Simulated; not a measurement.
**Single-point calculation, with input and output: Ta₃Ru**

System: Ta₃Ru (Fm-3m, 12 atoms in the cell).
Method: DFT PBEsol, scalar-relativistic, plane waves, PAW, no spin polarisation.

The structure derives from a Materials Project entry. It belongs to a series of runs on one base structure; here: the relaxed cell repeated 3 times. Figures and captions count atoms from 1; the log counts them from 0 in places.

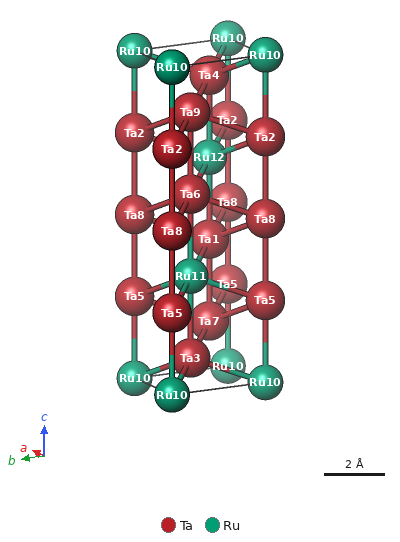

Figure 1. The structure (ball-and-stick view of the reduced cell, seen at an oblique angle; atoms are numbered from 1 in the order of the input). An atom can appear more than once, as a periodic image. Near neighbours in the periodic cell (some may lie outside the picture): Ta has 4 Ru at 2.77 Å and 4 Ta at 2.77 Å; Ta has 8 Ta at 2.77 Å; Ru has 8 Ta at 2.77 Å.

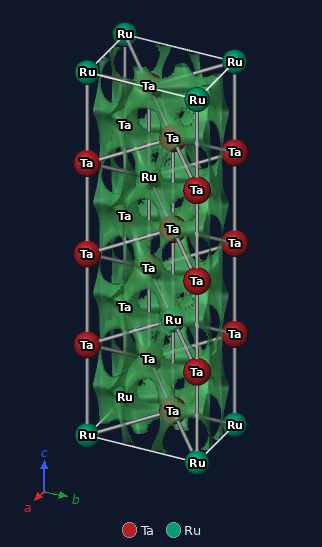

Figure 2. Isosurface of the ELF at 0.4 (green), seen slightly off an axis. Core shells and regions of very low density are left out. Sticks mark near contacts. The outline is the calculation cell. The ELF exceeds this value in one network that runs through the whole crystal, counted in one cell of 12 atoms. Profiles from the grid: Ta–Ru (2.77 Å): the ELF is about 0.30 at the midpoint; no localised pair between them. Ta–Ta (2.77 Å): the ELF is about 0.30 at the midpoint (no shared electron pair). The fields are those of the smooth PAW valence density.

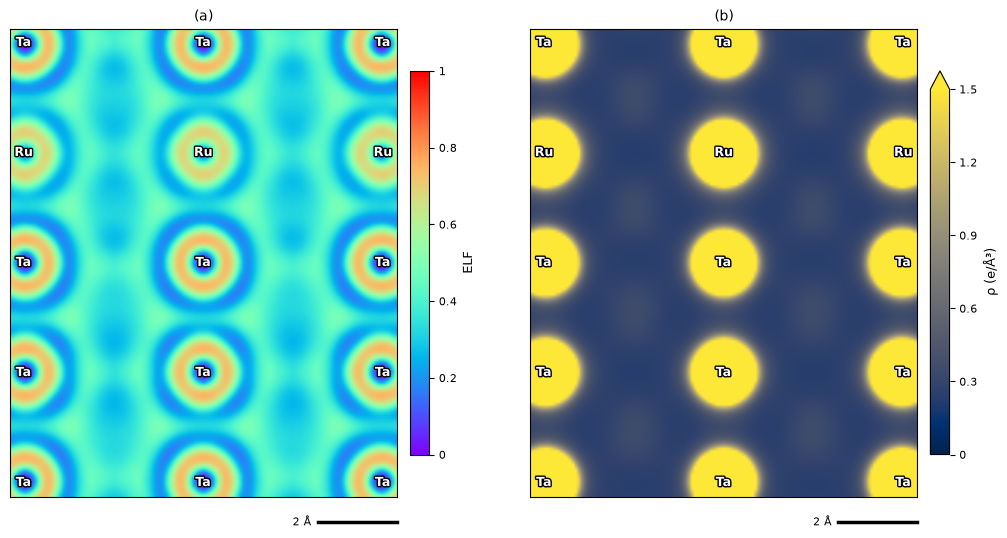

Figure 3. (a) electron localisation function; (b) valence charge density (pseudo) on the (010) plane of the calculation cell. The section cuts through Ta and Ru sites. Ta–Ru (2.77 Å): ρ is about 0.35 e/Å³ halfway; the ELF is about 0.30 at the midpoint; no shared electron pair. Ta–Ta (2.77 Å): the density is about 0.35 e/Å³ at the midpoint; the ELF is about 0.30 at the midpoint; no shared electron pair. Away from the nuclei the density in this plane falls to 0.23 e/Å³ at its lowest. The strong features right at Ta and Ru lie inside the PAW spheres (semicore, d or f shells) and say nothing about bonding.

The input that produced these results follows, with the program's output.

The input
```yaml
crystal:
  lattice:
    - [3.1961400297, -3.1961400297, 0.0]
    - [3.1961400297, 0.0, -3.1961400297]
    - [6.3922800595, 6.3922800595, 6.3922800595]
  atoms:
    - { symbol: Ta, position: [0.6666666667, 0.6666666667, 0.5833333333] }
    - { symbol: Ta, position: [1.0, 0.0, 0.25] }
    - { symbol: Ta, position: [0.3333333333, 0.3333333333, 0.9166666667] }
    - { symbol: Ta, position: [0.6666666667, 0.6666666667, 0.0833333333] }
    - { symbol: Ta, position: [1.0, 1.0, 0.75] }
    - { symbol: Ta, position: [0.3333333333, 0.3333333333, 0.4166666667] }
    - { symbol: Ta, position: [0.6666666667, 0.6666666667, 0.8333333333] }
    - { symbol: Ta, position: [1.0, 0.0, 0.5] }
    - { symbol: Ta, position: [0.3333333333, 0.3333333333, 0.1666666667] }
    - { symbol: Ru, position: [1.0, 0.0, 0.0] }
    - { symbol: Ru, position: [0.3333333333, 0.3333333333, 0.6666666667] }
    - { symbol: Ru, position: [0.6666666667, 0.6666666667, 0.3333333333] }
basis:
  ecutwfc: 420
kpoints:
  mp_grid: { grid: [12, 12, 5] }
hamiltonian:
  xc: pbesol
scf:
  occupations: { method: gaussian, width: 0.15 }
output:
  forces: true
  stress: true
  eigenvalues: true
  write_density: true
  write_potential: true
  elf: true
  volumetric_format: npy
```

Launch command:
```bash
dft run input.yaml --threads 2 --pin off --max-ram 5120MiB --backend cpu --events-out ev --progress --plain --runs-dir out
```

Log
```
Engine: dft, x86_64-unknown-linux-gnu
Pseudopotentials: kind: paw
Pseudopotential: Ta, paw, valence charge 13, recommended cutoff 420 eV (normal), Ta.paw
Pseudopotential: Ru, paw, valence charge 16, recommended cutoff 420 eV (normal), Ru.paw
Functional definition: PBEsol
  exchange = pbesol_x
  correlation = pbesol_c
Crystal: 12 atoms, lattice volume = 195.897 Å³
Basis set: ecut = 420 eV, 3787 PW (Γ), exchange–correlation on 64×64×150 points (8 copies of the dense FFT grid, shifted against one another)
Bands: 99, of which v1, the nominal top of the filled ones, is band 83 counted from 1 (82 counted from 0)
Symmetry: 36 space group operations
Space group: Fm-3m (ITA 225), of the structure as read, at distance tolerance 5.8e-5 Å
k-points: 81 of 720
Non-local potential: Ta, projectors of the file, l = 0: 3, l = 1: 2, l = 2: 2, l = 3: 1
Non-local potential: Ru, projectors of the file, l = 0: 3, l = 1: 2, l = 2: 2, l = 3: 1
PAW form: soft (Blöchl's): semilocal exchange-correlation on the pseudo side does not see the compensation charge
PAW frozen core: Ta, regenerated for the run's functional, and the local potential with it (the file was generated under x = pbe(κ = 0.804, μ = 0.2195149727645171), c = pbe(β = 0.06672455060314922))
PAW frozen core: Ru, regenerated for the run's functional, and the local potential with it (the file was generated under x = pbe(κ = 0.804, μ = 0.2195149727645171), c = pbe(β = 0.06672455060314922))
PAW one-centre angular grid: Ta, 590 points (default); XC on 64 Gauss nodes
PAW one-centre angular grid: Ru, 590 points (default); XC on 64 Gauss nodes
Initial density: superposition of atomic densities (neutral atoms: chi_scale 0, normalization atom), corrected by the library's trained network
Initial wavefunctions: pseudopotential atomic-orbital guess
Functional: x = pbesol(κ = 0.804, μ = 0.12345679012345678), c = pbesol(β = 0.046)
SCF iter   1: F=—  HF=-105710.680887 eV  |F-HF|=—  |Δ(HF+E_count)|=         —  Δρ=1.07e-2  dr2=3.70e-1  ethr=1.77e-3  ⟨swp⟩=4.5  Hψ=26187  notcnv=0
preconditioner: auto → Kerker (q_TF=auto, 2.651 Å⁻¹)  [metal: Δε(μ)=0.011 eV  Ē_g=4.562 eV  σ=0.150 eV  W_gap=0.04  n_scr=50 (ndim 8)  ℏωp=22.0 eV  f_vac=0.000  D(μ)=6.29/eV (n_scr^D=50)]
SCF iter   2: F=—  HF=-105710.646714 eV  |F-HF|=—  |Δ(HF+E_count)|=   3.42e-2  Δρ=4.61e-3  dr2=7.13e-2  ethr=2.24e-4  ⟨swp⟩=1.0  Hψ=9237  notcnv=0  defer=4
SCF iter   3: F=—  HF=-105710.638398 eV  |F-HF|=—  |Δ(HF+E_count)|=   8.32e-3  Δρ=5.76e-4  dr2=6.07e-4  ethr=4.32e-5  ⟨swp⟩=2.0  Hψ=9773  notcnv=0  defer=4
SCF iter   4: F=—  HF=-105710.638329 eV  |F-HF|=—  |Δ(HF+E_count)|=   6.95e-5  Δρ=7.18e-5  dr2=1.05e-5  ethr=3.68e-7  ⟨swp⟩=2.0  Hψ=13866  notcnv=0  defer=4
SCF iter   5: F=—  HF=-105710.638472 eV  |F-HF|=—  |Δ(HF+E_count)|=   1.43e-4  Δρ=2.77e-5  dr2=1.94e-6  ethr=6.34e-9  ⟨swp⟩=2.0  Hψ=14203  notcnv=0  defer=4
SCF iter   6: F=-105710.638472 eV  HF=-105710.638472 eV  |F-HF|=5.82e-9  |Δ(HF+E_count)|=   1.17e-7  Δρ=2.61e-6  dr2=1.13e-8  ethr=6.06e-11  ⟨swp⟩=12.2  Hψ=55951  notcnv=0
SCF 1 converged in 6 iterations: F = -105710.638472 eV  dr2 = 1.13e-8
  greatest PAW one-centre occupation: 1.000 electrons in one spin orbital (limit 2), on the Ta atom at site 8 (counted from 0), in its partial waves of l = 0
SCF converged after 6 iterations
Free energy (F): -105710.638472 eV
Harris-Foulkes:  -105710.638472 eV  (|F-HF|=5.82e-9)
Internal energy: -105710.565656 eV  (E = F + TS)
E sigma→0 (E₀):  -105710.602064 eV
Entropy (-TS):   -0.072816 eV (-6.068 meV/atom)
Fermi energy:    20.437217 eV
--- Per-component energies (eV) ---
  E_band       = -1053.738444
  E_kinetic    = 4846.799538
  E_local      = -8951.754219  (includes V_loc(G=0)·N_el)
  E_nonlocal   = 1194.255409
  E_hartree    = 3059.793459
  E_xc         = -2526.058625
  E_vxc        = -2556.565577  (∫ρ·V_xc dr)
  E_paw        = -84653.063832  (= ΣΔE_a)
  E_vpaw       = -1706.054303  (= ΣTr[D̂ρ^β])
  E_aug_tail   = 0.000768  (compensation charges beyond the density's cutoff)
  E_ewald      = -18683.220859
  E_core_change = 2.682706  (= ΣΔE_core)
  E_smearing   = -0.072816  (= −TS)
  E_closure    = 0.000000  (closes the sum)
  Σ components = -105710.638472   (vs F -105710.638472, Δ=0.00e0)
--- Forces (eV/Å), atoms counted from 1 ---
  atom   1  Ta     0.00237619     0.00237619     0.00237619
  atom   2  Ta     0.00237619     0.00237619     0.00237619
  atom   3  Ta     0.00237619     0.00237619     0.00237619
  atom   4  Ta    -0.00237619    -0.00237619    -0.00237619
  atom   5  Ta    -0.00237619    -0.00237619    -0.00237619
  atom   6  Ta    -0.00237619    -0.00237619    -0.00237619
  atom   7  Ta     0.00000000     0.00000000     0.00000000
  atom   8  Ta     0.00000000     0.00000000     0.00000000
  atom   9  Ta     0.00000000     0.00000000     0.00000000
  atom  10  Ru     0.00000000    -0.00000000     0.00000000
  atom  11  Ru     0.00000000    -0.00000000     0.00000000
  atom  12  Ru     0.00000000     0.00000000     0.00000000
  max |Σ_I F_I| component: 2.73e-17 eV/Å
--- Stress (GPa, compression-positive) ---
        0.070205       0.020001       0.020001
        0.020001       0.070205       0.020001
        0.020001       0.020001       0.070205
  P = ⅓ Tr σ = 0.0702 GPa (0.702 kbar)
--- Band table (eV; the first three rows and the last of 81) ---
  k-point 0: bands = ["-52.2661", "-52.2657", "-52.2657", "-46.9707", "-46.9532", "-46.9532", "-46.9280", "-46.9280", "-46.9184", "-46.2786", "-46.2786", "-46.2686", "-22.2853", "-22.2853", "-22.2853", "-22.2853", "-22.2838", "-22.2838", "-22.2828", "-22.2818", "-22.2818", "-13.7549", "-13.7549", "-13.7549", "-13.7549", "-13.7369", "-13.7369", "-13.6351", "-13.6351", "-13.6351", "-13.6049", "-13.6049", "-13.6045", "-13.5133", "-13.5133", "-13.5133", "-13.5133", "-13.4577", "-13.4577", "-12.7643", "-12.7643", "-12.7111", "-12.7111", "-12.7103", "-12.6772", "-12.6772", "-12.6772", "-12.6772", "12.1662", "13.9058", "13.9058", "15.5079", "15.5079", "16.6163", "16.6163", "16.6163", "16.6163", "16.8094", "16.8094", "17.4324", "17.4324", "17.5246", "17.5246", "17.5246", "17.5246", "17.6874", "17.6874", "17.6880", "18.4966", "18.4966", "18.4966", "18.4966", "18.5772", "18.5772", "18.5775", "19.3621", "19.3621", "19.3621", "19.3621", "20.1777", "20.1777", "20.2728", "20.2728", "20.2736", "21.4504", "21.4504", "21.9231", "21.9231", "21.9231", "21.9231", "22.3456", "22.3456", "23.6536", "23.6536", "23.6536", "23.6536", "24.7794", "24.7794", "24.7794"]
  k-point 1: bands = ["-52.2661", "-52.2658", "-52.2656", "-46.9698", "-46.9586", "-46.9476", "-46.9318", "-46.9247", "-46.9189", "-46.2807", "-46.2759", "-46.2692", "-22.2856", "-22.2856", "-22.2849", "-22.2849", "-22.2839", "-22.2839", "-22.2828", "-22.2821", "-22.2815", "-13.7689", "-13.7689", "-13.7486", "-13.7349", "-13.7349", "-13.7171", "-13.6796", "-13.6539", "-13.6539", "-13.5877", "-13.5877", "-13.5538", "-13.5258", "-13.5258", "-13.5051", "-13.5051", "-13.4837", "-13.4446", "-12.7636", "-12.7595", "-12.7172", "-12.7092", "-12.7092", "-12.6862", "-12.6862", "-12.6701", "-12.6701", "12.2446", "13.3287", "14.5475", "15.5579", "15.5579", "16.2536", "16.2536", "16.5666", "16.8588", "16.9897", "16.9897", "17.2070", "17.5276", "17.5276", "17.5479", "17.5479", "17.5635", "17.6656", "17.6656", "17.9348", "18.3395", "18.3395", "18.5852", "18.5852", "18.5861", "18.5886", "18.5886", "19.1072", "19.1072", "19.3016", "19.6584", "19.6584", "20.2404", "20.2404", "20.3261", "20.7914", "21.4601", "21.4601", "21.7530", "21.7530", "22.0726", "22.0726", "22.2696", "22.9583", "23.3444", "23.3444", "24.0693", "24.0693", "24.7103", "24.7103", "24.8602"]
  k-point 2: bands = ["-52.2660", "-52.2659", "-52.2655", "-46.9673", "-46.9635", "-46.9427", "-46.9357", "-46.9220", "-46.9201", "-46.2818", "-46.2732", "-46.2708", "-22.2858", "-22.2858", "-22.2845", "-22.2845", "-22.2841", "-22.2841", "-22.2826", "-22.2824", "-22.2814", "-13.7761", "-13.7761", "-13.7448", "-13.7216", "-13.7102", "-13.7102", "-13.7008", "-13.6824", "-13.6824", "-13.5638", "-13.5638", "-13.5428", "-13.5428", "-13.5049", "-13.5011", "-13.5011", "-13.4962", "-13.4568", "-12.7555", "-12.7529", "-12.7345", "-12.7037", "-12.7037", "-12.6955", "-12.6955", "-12.6663", "-12.6663", "12.4751", "12.8435", "15.2184", "15.7053", "15.7053", "15.9421", "15.9421", "15.9490", "17.0263", "17.2779", "17.2779", "17.2925", "17.4256", "17.5607", "17.5607", "17.5837", "17.5837", "17.6142", "17.6142", "18.1554", "18.1554", "18.3281", "18.5372", "18.6104", "18.6104", "18.6169", "18.6169", "18.6345", "18.9612", "18.9612", "19.9307", "19.9307", "20.1308", "20.1308", "20.4713", "20.6925", "21.5041", "21.5041", "21.6033", "21.6033", "22.1599", "22.1599", "23.1748", "23.1825", "23.1825", "23.5554", "24.3886", "24.5294", "24.5294", "24.6613", "24.6613"]
  k-point 80: bands = ["-52.2654", "-52.2654", "-52.2654", "-46.9383", "-46.9383", "-46.9383", "-46.9371", "-46.9371", "-46.9371", "-46.2855", "-46.2855", "-46.2855", "-22.2872", "-22.2872", "-22.2872", "-22.2845", "-22.2845", "-22.2845", "-22.2830", "-22.2830", "-22.2830", "-13.9240", "-13.9240", "-13.9240", "-13.7605", "-13.7605", "-13.7605", "-13.6947", "-13.6947", "-13.6947", "-13.6004", "-13.6004", "-13.6004", "-13.3993", "-13.3993", "-13.3993", "-13.3695", "-13.3695", "-13.3695", "-12.7386", "-12.7386", "-12.7386", "-12.7103", "-12.7103", "-12.7103", "-12.6375", "-12.6375", "-12.6375", "15.4092", "15.4092", "15.4092", "15.7561", "15.7561", "15.7561", "16.2316", "16.2316", "16.2316", "16.4787", "16.4787", "16.4787", "17.6257", "17.6257", "17.6257", "17.8562", "17.8562", "17.8562", "18.3565", "18.3565", "18.3565", "18.6830", "18.6830", "18.6830", "18.9665", "18.9665", "18.9665", "19.1046", "19.1046", "19.1046", "19.6186", "19.6186", "19.6186", "19.6987", "19.6987", "19.6987", "21.1426", "21.1426", "21.1426", "22.0103", "22.0103", "22.0103", "22.1948", "22.1948", "22.1948", "22.3797", "22.3797", "22.3797", "23.9125", "23.9125", "23.9125"]
```

Key numbers

```tsv
quantity	value
outcome	converged
space group (tolerance 0.01 Å)	Fm-3m (225)
electrons treated	165
free energy	−105710.6385 eV
Fermi energy	20.437 eV
gap on the k-point mesh	none (metallic)
pressure	0.07 GPa
largest force (length of the vector)	0.004 eV/Å
hardware	2 threads of AMD EPYC (Zen 3), 32 GiB of memory available, shared host
wall time	57 s (CPU time 1.9 min)
peak memory	1.3 GiB
```

Notes

Spin–orbit coupling is left out, which matters for Ta.
